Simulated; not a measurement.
# NbH₂: vibrational heat capacity

NbH₂ (space group Fm3̄m, No. 225), with a = 4.495 Å. The phonons behind the curve were computed with LDA from force constants that density-functional perturbation theory gave on 3 × 3 × 3 wavevectors (a plane-wave cutoff of 420 eV and 18 × 18 × 18 k-points), at the computed lattice constants.

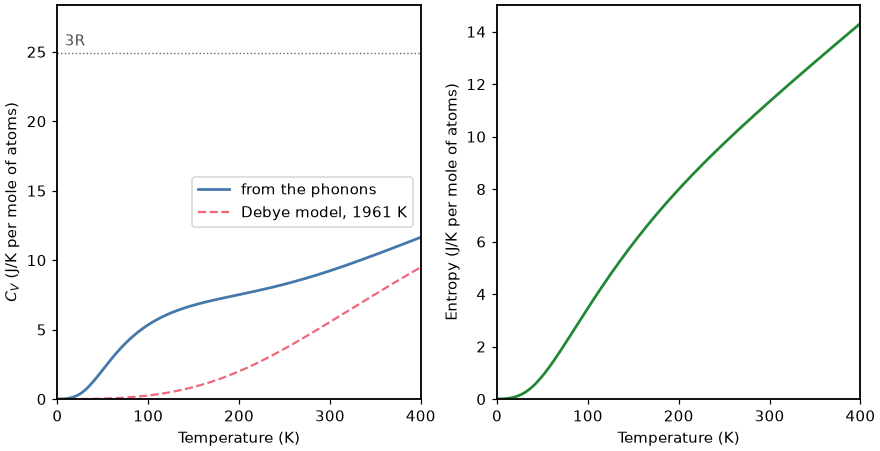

At 300 K the heat capacity is 9.2 J/K per mole of atoms, 37 % of the classical 3R = 24.9. The highest phonon frequency is 1428 cm⁻¹, which corresponds to 2055 K: far below that temperature the stiffest modes are hardly excited. The dashed line is a Debye model with 1961 K, taken from the second moment of the spectrum. It departs most near 152 K, where it is 5.9 J/K lower than the sum over the computed modes. The vibrational entropy at 300 K is 11.3 J/K per mole of atoms. All of this is harmonic, at constant volume.

The run (DFPT phonons, LDA, NbH2, 3 atoms, k-mesh 18×18×18, cutoff 420 eV, q-mesh 3×3×3) took 2.9 min on 2 threads of Intel Xeon Platinum 8488C (Sapphire Rapids), shared host.
